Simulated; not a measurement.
# Settings and their price: glassy 67SiO2-33BaO (mol %) (131 atoms)

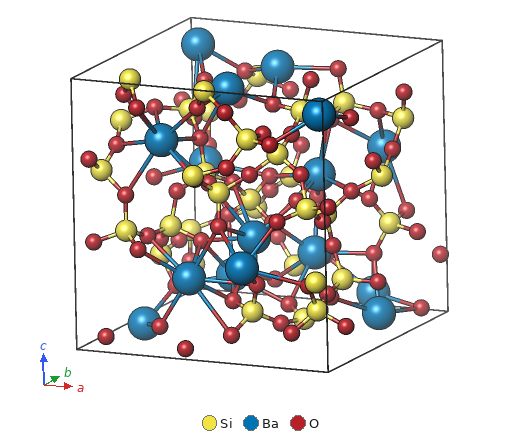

The cell (silicon yellow, barium blue, oxygen red). Bonds to atoms that aren't drawn are left out.

Density of this cell: 3.58 g/cm³. The cell holds 131 atoms: 33 Si, 16 Ba and 82 O. Its edges and angles: a = 12.713 Å, b = 12.713 Å, c = 12.713 Å, α = 90.0°, β = 90.0°, γ = 90.0°. 131 atoms (33 Si, 16 Ba, 82 O) placed at random at 3.48 g/cm³, melted at 4000 K for 10 ps at fixed volume with the Morse and Coulomb pair potential with partial charges (Pedone, Malavasi, Menziani, Cormack and Segre, J. Phys. Chem. B 110, 11780 (2006)). Quenched from 4000 K to 300 K at 50 K/ps and fixed volume, held 10 ps at zero pressure, then minimised at fixed cell.

Geometry: as built.

Reference run: Kohn-Sham DFT, PBE, PAW (set soft_2), plane waves, cutoff 420 eV, Γ point, fixed occupations.

```
r.m.s. force component                           : 0.9708 eV/Å
pressure                                         : 4.441 GPa
gap (highest filled to lowest empty level) : 2.766 eV
SCF cycles                                       : 9
time                                             : 62 s on 4 threads of Arm Neoverse V1, shared host
```

Q: Estimate how much each variant changes the results, and its time and memory.
- k-mesh 2×2×2
- accuracy high
- support functions medium
- cutoff 200 eV
- cutoff 250 eV
- basis.ecutrho_ratio = 12

Differences are against the plane-wave reference (Kohn-Sham DFT, PBE, PAW (set soft_2), plane waves), whose r.m.s. force component is 0.971 eV/Å. Energies are set beside the reference only for runs with its functional, potentials and electron count. The program adds a Pulay correction for the finite basis to its stress, so pressure follows the cutoff otherwise than in a code without one. Times are for 4 threads of Arm Neoverse V1, shared host. The reference's time includes grids, which some other runs skip.

```
                     run  Δ force, r.m.s. (meV/Å)  share of r.m.s. force (%)  Δ energy (meV/atom)  Δ pressure (GPa)  Δ gap (eV)  cycles    time  host memory (GiB)
               reference                        -                          -                    -                 -           -       9    62 s                3.0
            k-mesh 2×2×2                     1.38                      0.142               -0.211            8.0e-4       0.002       9  13 min                6.7
           accuracy high                    0.014                     0.0014                    0                 0           0      12    70 s                3.2
support functions medium                    0.738                      0.076                -4.60            0.0097      -0.003      18   5 min                4.3
           cutoff 200 eV                      199                       20.5                 4257              1.50      -0.190      11    27 s                1.3
           cutoff 250 eV                      143                       14.7                 1215              2.12     -0.0369      10    34 s                1.6
basis.ecutrho_ratio = 12                    0.004                     4.0e-4              -0.0045                 0           0       9    69 s                5.5
```

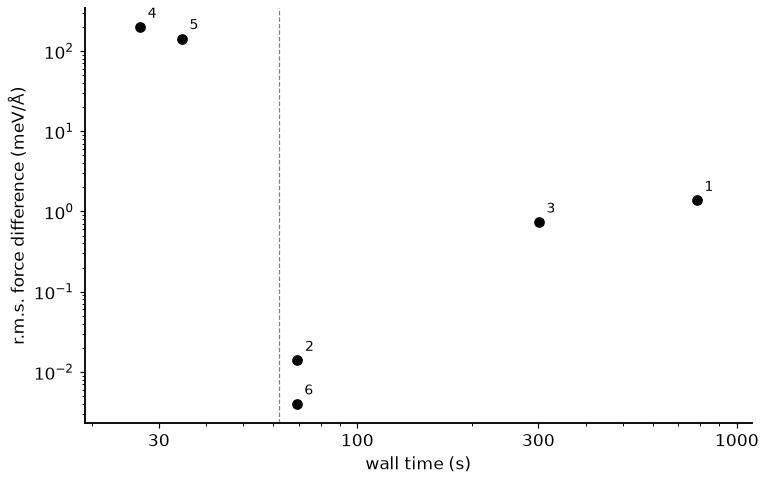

Force difference from the reference against wall time; the dashed line marks the reference's time. Points: 1 k-mesh 2×2×2; 2 accuracy high; 3 support functions medium; 4 cutoff 200 eV; 5 cutoff 250 eV; 6 basis.ecutrho_ratio = 12.

Among numerical settings the force difference runs from 0.004 meV/Å (basis.ecutrho_ratio = 12) to 199 meV/Å (cutoff 200 eV). At 131 atoms the run with support functions medium takes roughly 4.8 times the time of plane waves (whose run also made extra analyses, so the like-for-like ratio is larger), in 18 SCF cycles against 9. In energy the support functions at preset levels lie below plane waves at 420 eV. Their grid holds more waves than that cutoff, so part of the difference is likely the reference's own basis error. 

[Logs are printed without paths, hosts, clocks, repeated set-up lines and the standing remarks that a program may print on its own settings, such as how far it seeks lower states.]

[Hosts, paths, dates, database ids (printed as entryN), source tags and the programs' standing remarks are cut or masked in the printed files.]
